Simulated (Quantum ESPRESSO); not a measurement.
# Run report: Ti, relaxation of cell and atoms (part 1 of 2)

- system: Ti (P6/mmm, 3 atoms in the cell)
- method: Kohn-Sham DFT of a periodic cell, LDA, PseudoDojo 0.4.1 SR LDA standard, no spin polarisation (Quantum ESPRESSO 7.5)

The structure derives from a Materials Project entry.

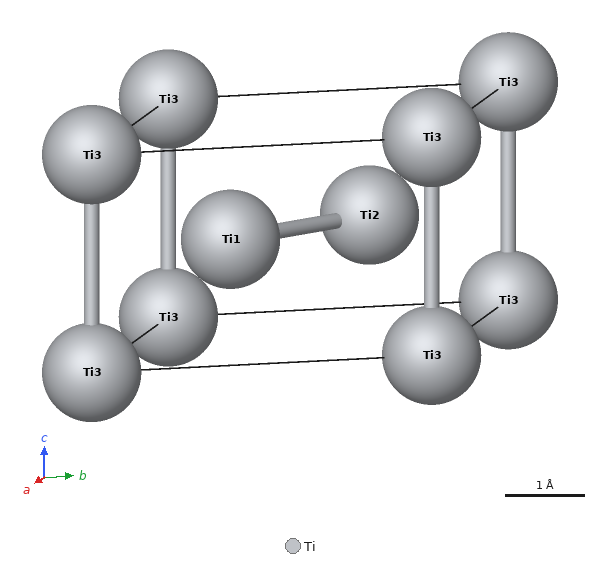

The input geometry (ball-and-stick view of the cell of the calculation, seen slightly off an axis; atoms are numbered from 1 in the order of the input).

The input:
```
&CONTROL
  calculation = 'vc-relax'
  prefix = 'pwscf'
  outdir = './tmp'
  pseudo_dir = './pseudo'
  tprnfor = .true.
  tstress = .true.
  disk_io = 'low'
  nstep = 40
  forc_conv_thr = 0.0004
  etot_conv_thr = 1d-05
/
&SYSTEM
  ibrav = 0
  nat = 3
  ntyp = 1
  ecutwfc = 84
  nbnd = 26
  occupations = 'smearing'
  smearing = 'fd'
  degauss = 0.00367493
/
&ELECTRONS
  conv_thr = 6d-10
  electron_maxstep = 120
  mixing_beta = 0.5
/
&IONS
  ion_dynamics = 'bfgs'
/
&CELL
  cell_dynamics = 'bfgs'
  press = 0
  press_conv_thr = 0.3
/
ATOMIC_SPECIES
Ti    47.8670 Ti.upf
CELL_PARAMETERS bohr
   8.6310875383    0.0000000000    0.0000000000
  -4.3155437692    7.4747410705    0.0000000000
   0.0000000000    0.0000000000    5.3408276316
ATOMIC_POSITIONS bohr
Ti     4.3155437696    2.4915803566    2.6704138158
Ti    -0.0000000004    4.9831607139    2.6704138158
Ti     0.0000000000    0.0000000000    0.0000000000
K_POINTS automatic
7 7 9 0 0 0
```

Machine: 1 thread of Arm Neoverse V1, 24 GiB of memory available, shared host.

Launched with:
```bash
OMP_NUM_THREADS=1 pw.x -in pw.in > pw.out
```

Log:
```
This program is part of the open-source Quantum ESPRESSO suite
     for quantum simulation of materials; please cite
         "P. Giannozzi et al., J. Phys.:Condens. Matter 21 395502 (2009);
         "P. Giannozzi et al., J. Phys.:Condens. Matter 29 465901 (2017);
         "P. Giannozzi et al., J. Chem. Phys. 152 154105 (2020);
          URL
     in publications or presentations arising from this work. More details at

     Message from routine setup:
     using ibrav=0 with symmetry is DISCOURAGED, use correct ibrav instead

     G-vector sticks info
     --------------------
     sticks:   dense  smooth     PW     G-vecs:    dense   smooth      PW
     Sum        1735    1735    499                35893    35893    5555

     Using Slab Decomposition

     bravais-lattice index     =            0
     lattice parameter (alat)  =       8.6311  a.u.
     unit-cell volume          =     344.5643 (a.u.)^3
     number of atoms/cell      =            3
     number of atomic types    =            1
     number of electrons       =        36.00
     number of Kohn-Sham states=           26
     kinetic-energy cutoff     =      84.0000  Ry
     charge density cutoff     =     336.0000  Ry
     scf convergence threshold =      6.0E-10
     mixing beta               =       0.5000
     number of iterations used =            8  plain     mixing
     energy convergence thresh.=      1.0E-05
     force convergence thresh. =      4.0E-04
     press convergence thresh. =      3.0E-01
     Exchange-correlation= SLA  PW   NOGX NOGC
                           (   1   4   0   0   0   0   0)
     nstep                     =           40

     celldm(1)=   8.631088  celldm(2)=   0.000000  celldm(3)=   0.000000
     celldm(4)=   0.000000  celldm(5)=   0.000000  celldm(6)=   0.000000

     crystal axes: (cart. coord. in units of alat)
               a(1) = (   1.000000   0.000000   0.000000 )
               a(2) = (  -0.500000   0.866025   0.000000 )
               a(3) = (   0.000000   0.000000   0.618790 )

     reciprocal axes: (cart. coord. in units 2 pi/alat)
               b(1) = (  1.000000  0.577350 -0.000000 )
               b(2) = (  0.000000  1.154701  0.000000 )
               b(3) = (  0.000000 -0.000000  1.616058 )

     PseudoPot. # 1 for Ti read from file:
     Ti.upf
     Pseudo is Norm-conserving + core correction, Zval = 12.0
     Generated using ONCVPSP code by D. R. Hamann
     Using radial grid of 1568 points,  6 beta functions with:
                l(1) =   0
                l(2) =   0
                l(3) =   1
                l(4) =   1
                l(5) =   2
                l(6) =   2

     atomic species   valence    mass     pseudopotential
     Ti               12.00    47.86700     Ti( 1.00)

     24 Sym. Ops., with inversion, found

   Cartesian axes

     site n.     atom                  positions (alat units)
         1        Ti     tau(   1) = (   0.5000000   0.2886751   0.3093948  )
         2        Ti     tau(   2) = (  -0.0000000   0.5773503   0.3093948  )
         3        Ti     tau(   3) = (   0.0000000   0.0000000   0.0000000  )

     number of k points=    40  Fermi-Dirac smearing, width (Ry)=  0.0037
                       cart. coord. in units 2pi/alat
        k(    1) = (   0.0000000   0.0000000   0.0000000), wk =   0.0045351
        k(    2) = (   0.0000000   0.0000000   0.1795620), wk =   0.0090703
        k(    3) = (   0.0000000   0.0000000   0.3591240), wk =   0.0090703
        k(    4) = (   0.0000000   0.0000000   0.5386860), wk =   0.0090703
        k(    5) = (   0.0000000   0.0000000   0.7182480), wk =   0.0090703
        k(    6) = (   0.0000000   0.1649572   0.0000000), wk =   0.0272109
        k(    7) = (   0.0000000   0.1649572   0.1795620), wk =   0.0544218
        k(    8) = (   0.0000000   0.1649572   0.3591240), wk =   0.0544218
        k(    9) = (   0.0000000   0.1649572   0.5386860), wk =   0.0544218
        k(   10) = (   0.0000000   0.1649572   0.7182480), wk =   0.0544218
        k(   11) = (   0.0000000   0.3299144   0.0000000), wk =   0.0272109
        k(   12) = (   0.0000000   0.3299144   0.1795620), wk =   0.0544218
        k(   13) = (   0.0000000   0.3299144   0.3591240), wk =   0.0544218
        k(   14) = (   0.0000000   0.3299144   0.5386860), wk =   0.0544218
        k(   15) = (   0.0000000   0.3299144   0.7182480), wk =   0.0544218
        k(   16) = (   0.0000000   0.4948717   0.0000000), wk =   0.0272109
        k(   17) = (   0.0000000   0.4948717   0.1795620), wk =   0.0544218
        k(   18) = (   0.0000000   0.4948717   0.3591240), wk =   0.0544218
        k(   19) = (   0.0000000   0.4948717   0.5386860), wk =   0.0544218
        k(   20) = (   0.0000000   0.4948717   0.7182480), wk =   0.0544218
        k(   21) = (   0.1428571   0.2474358   0.0000000), wk =   0.0272109
        k(   22) = (   0.1428571   0.2474358   0.1795620), wk =   0.0544218
        k(   23) = (   0.1428571   0.2474358   0.3591240), wk =   0.0544218
        k(   24) = (   0.1428571   0.2474358   0.5386860), wk =   0.0544218
        k(   25) = (   0.1428571   0.2474358   0.7182480), wk =   0.0544218
        k(   26) = (   0.1428571   0.4123930   0.0000000), wk =   0.0544218
        k(   27) = (   0.1428571   0.4123930   0.1795620), wk =   0.1088435
        k(   28) = (   0.1428571   0.4123930   0.3591240), wk =   0.1088435
        k(   29) = (   0.1428571   0.4123930   0.5386860), wk =   0.1088435
        k(   30) = (   0.1428571   0.4123930   0.7182480), wk =   0.1088435
        k(   31) = (   0.1428571   0.5773503   0.0000000), wk =   0.0272109
        k(   32) = (   0.1428571   0.5773503   0.1795620), wk =   0.0544218
        k(   33) = (   0.1428571   0.5773503   0.3591240), wk =   0.0544218
        k(   34) = (   0.1428571   0.5773503   0.5386860), wk =   0.0544218
        k(   35) = (   0.1428571   0.5773503   0.7182480), wk =   0.0544218
        k(   36) = (   0.2857143   0.4948717   0.0000000), wk =   0.0272109
        k(   37) = (   0.2857143   0.4948717   0.1795620), wk =   0.0544218
        k(   38) = (   0.2857143   0.4948717   0.3591240), wk =   0.0544218
        k(   39) = (   0.2857143   0.4948717   0.5386860), wk =   0.0544218
        k(   40) = (   0.2857143   0.4948717   0.7182480), wk =   0.0544218

     Dense  grid:    35893 G-vectors     FFT dimensions: (  54,  54,  32)

     Initial potential from superposition of free atoms

     starting charge      35.9960, renormalised to      36.0000
     Starting wfcs are   30 randomized atomic wfcs

     Self-consistent Calculation

     iteration #  1     ecut=    84.00 Ry     beta= 0.50
     Davidson diagonalization with overlap
     ethr =  1.00E-02,  avg # of iterations =  3.0

     Threshold (ethr) on eigenvalues was too large:
     Diagonalizing with lowered threshold

     Davidson diagonalization with overlap
     ethr =  2.76E-04,  avg # of iterations =  4.3

     total energy              =    -356.02731402 Ry
     estimated scf accuracy    <       0.14207554 Ry

     iteration #  2     ecut=    84.00 Ry     beta= 0.50
     Davidson diagonalization with overlap
     ethr =  3.95E-04,  avg # of iterations =  5.9

     total energy              =    -355.90152045 Ry
     estimated scf accuracy    <       1.62611420 Ry

     iteration #  3     ecut=    84.00 Ry     beta= 0.50
     Davidson diagonalization with overlap
     ethr =  3.95E-04,  avg # of iterations =  4.4

     total energy              =    -356.06325263 Ry
     estimated scf accuracy    <       0.21184983 Ry

     iteration #  4     ecut=    84.00 Ry     beta= 0.50
     Davidson diagonalization with overlap
     ethr =  3.95E-04,  avg # of iterations =  1.0

     total energy              =    -356.07001890 Ry
     estimated scf accuracy    <       0.01519536 Ry

     iteration #  5     ecut=    84.00 Ry     beta= 0.50
     Davidson diagonalization with overlap
     ethr =  4.22E-05,  avg # of iterations =  4.5

     total energy              =    -356.07219462 Ry
     estimated scf accuracy    <       0.00129154 Ry

     iteration #  6     ecut=    84.00 Ry     beta= 0.50
     Davidson diagonalization with overlap
     c_bands:  1 eigenvalues not converged
     c_bands:  1 eigenvalues not converged
     c_bands:  1 eigenvalues not converged
     ethr =  3.59E-06,  avg # of iterations =  7.2

     total energy              =    -356.07258943 Ry
     estimated scf accuracy    <       0.00004546 Ry

     iteration #  7     ecut=    84.00 Ry     beta= 0.50
     Davidson diagonalization with overlap
     ethr =  1.26E-07,  avg # of iterations =  4.8

     total energy              =    -356.07260384 Ry
     estimated scf accuracy    <       0.00001825 Ry

     iteration #  8     ecut=    84.00 Ry     beta= 0.50
     Davidson diagonalization with overlap
     ethr =  5.07E-08,  avg # of iterations =  2.0

     total energy              =    -356.07260581 Ry
     estimated scf accuracy    <       0.00000067 Ry

     iteration #  9     ecut=    84.00 Ry     beta= 0.50
     Davidson diagonalization with overlap
     ethr =  1.86E-09,  avg # of iterations =  6.3

     total energy              =    -356.07260606 Ry
     estimated scf accuracy    <       0.00000008 Ry

     iteration # 10     ecut=    84.00 Ry     beta= 0.50
     Davidson diagonalization with overlap
     ethr =  2.10E-10,  avg # of iterations =  3.3

     total energy              =    -356.07260608 Ry
     estimated scf accuracy    <          9.4E-09 Ry

[... 46 further cycles ...]
     iteration #  6     ecut=    84.00 Ry     beta= 0.50
     Davidson diagonalization with overlap
     ethr =  3.01E-06,  avg # of iterations =  5.2

     total energy              =    -356.07928638 Ry
     estimated scf accuracy    <       0.00000622 Ry

     iteration #  7     ecut=    84.00 Ry     beta= 0.50
     Davidson diagonalization with overlap
     ethr =  1.73E-08,  avg # of iterations =  6.0

     total energy              =    -356.07929307 Ry
     estimated scf accuracy    <       0.00001148 Ry

     iteration #  8     ecut=    84.00 Ry     beta= 0.50
     Davidson diagonalization with overlap
     ethr =  1.73E-08,  avg # of iterations =  2.2

     total energy              =    -356.07929412 Ry
     estimated scf accuracy    <       0.00000014 Ry

     iteration #  9     ecut=    84.00 Ry     beta= 0.50
     Davidson diagonalization with overlap
     ethr =  3.76E-10,  avg # of iterations =  5.7

     total energy              =    -356.07929418 Ry
     estimated scf accuracy    <       0.00000018 Ry

     iteration # 10     ecut=    84.00 Ry     beta= 0.50
     Davidson diagonalization with overlap
     ethr =  3.76E-10,  avg # of iterations =  1.9

     total energy              =    -356.07929418 Ry
     estimated scf accuracy    <       0.00000004 Ry

     iteration # 11     ecut=    84.00 Ry     beta= 0.50
     Davidson diagonalization with overlap
     ethr =  1.11E-10,  avg # of iterations =  1.3

     total energy              =    -356.07929418 Ry
     estimated scf accuracy    <          9.0E-09 Ry

     iteration # 12     ecut=    84.00 Ry     beta= 0.50
     Davidson diagonalization with overlap
     ethr =  2.51E-11,  avg # of iterations =  4.6

     total energy              =    -356.07929418 Ry
     estimated scf accuracy    <          7.8E-10 Ry

     iteration # 13     ecut=    84.00 Ry     beta= 0.50
     Davidson diagonalization with overlap
     ethr =  2.17E-12,  avg # of iterations =  4.0

     total energy              =    -356.07929418 Ry
     estimated scf accuracy    <          1.2E-10 Ry

     iteration # 14     ecut=    84.00 Ry     beta= 0.50
     Davidson diagonalization with overlap
     ethr =  3.21E-13,  avg # of iterations =  3.4

     total energy              =    -356.07929418 Ry
     estimated scf accuracy    <          1.7E-11 Ry

     iteration # 15     ecut=    84.00 Ry     beta= 0.50
     Davidson diagonalization with overlap
     ethr =  1.00E-13,  avg # of iterations =  2.9

     End of self-consistent calculation

          k = 0.0000 0.0000 0.0000 (  4227 PWs)   bands (ev):

   -41.6745 -41.4151 -41.1967 -18.3475 -18.3475 -18.3005 -18.3005 -17.8874
   -17.6475 -17.5500 -17.5184 -17.5184   8.2946  12.2772  13.7563  13.7563
    13.8663  13.8663  14.4574  15.1817  15.8206  15.8206  16.3690  16.3690
    16.4518  16.4518

          k = 0.0000 0.0000 0.1832 (  4197 PWs)   bands (ev):

   -41.6625 -41.4095 -41.1884 -18.3316 -18.3316 -18.2911 -18.2911 -17.9501
   -17.7249 -17.6133 -17.5207 -17.5207   8.5919  12.5177  13.5286  13.5286
    13.7059  13.7059  14.8558  15.4421  15.7325  15.7325  16.3260  16.3260
    16.6855  16.6855

          k = 0.0000 0.0000 0.3664 (  4173 PWs)   bands (ev):

   -41.6316 -41.3957 -41.1673 -18.2903 -18.2903 -18.2669 -18.2669 -18.1047
   -17.9198 -17.7715 -17.5276 -17.5276   9.4211  12.9978  12.9978  13.0628
    13.3271  13.3271  15.6962  15.6962  15.9702  16.1398  16.1398  16.2045
    17.0829  17.0829

          k = 0.0000 0.0000 0.5497 (  4173 PWs)   bands (ev):

   -41.5953 -41.3808 -41.1432 -18.2715 -18.2410 -18.2410 -18.2394 -18.2394
   -18.1419 -17.9481 -17.5377 -17.5377  10.6125  12.4625  12.4625  12.9329
    12.9329  13.4124  15.7437  15.7437  15.8357  15.8357  17.3830  17.4370
    17.4370  17.5308

          k = 0.0000 0.0000 0.7329 (  4156 PWs)   bands (ev):

   -41.5708 -41.3718 -41.1273 -18.3704 -18.2922 -18.2213 -18.2213 -18.2071
   -18.2071 -18.0616 -17.5458 -17.5458  11.8913  12.1436  12.1436  12.6919
    12.6919  13.0699  15.6120  15.6120  15.7930  15.7930  17.6500  17.6500
    18.2992  18.2992

          k = 0.0000 0.1692-0.0000 (  4189 PWs)   bands (ev):

   -41.6684 -41.4105 -41.2079 -18.4511 -18.4225 -18.1936 -18.1731 -17.8777
   -17.6504 -17.5730 -17.5571 -17.5202   8.5495  12.2997  13.1386  13.5644
    13.6882  14.3256  14.6893  15.2182  15.6458  15.9818  16.0214  16.0646
    16.8978  16.9564

          k = 0.0000 0.1692 0.1832 (  4200 PWs)   bands (ev):

   -41.6569 -41.4043 -41.1996 -18.4319 -18.4058 -18.1889 -18.1699 -17.9408
   -17.7303 -17.6208 -17.5662 -17.5212   8.8387  12.5547  13.1067  13.4376
    13.5663  14.0223  14.9498  15.4215  15.6115  15.8747  15.9756  16.1142
    17.0693  17.0862

          k = 0.0000 0.1692 0.3664 (  4181 PWs)   bands (ev):
```

Time and hardware: the LDA cell relaxation behind this (3 atoms in its input) took 9.5 min on one thread of Arm Neoverse V1. The machine was shared with other jobs.
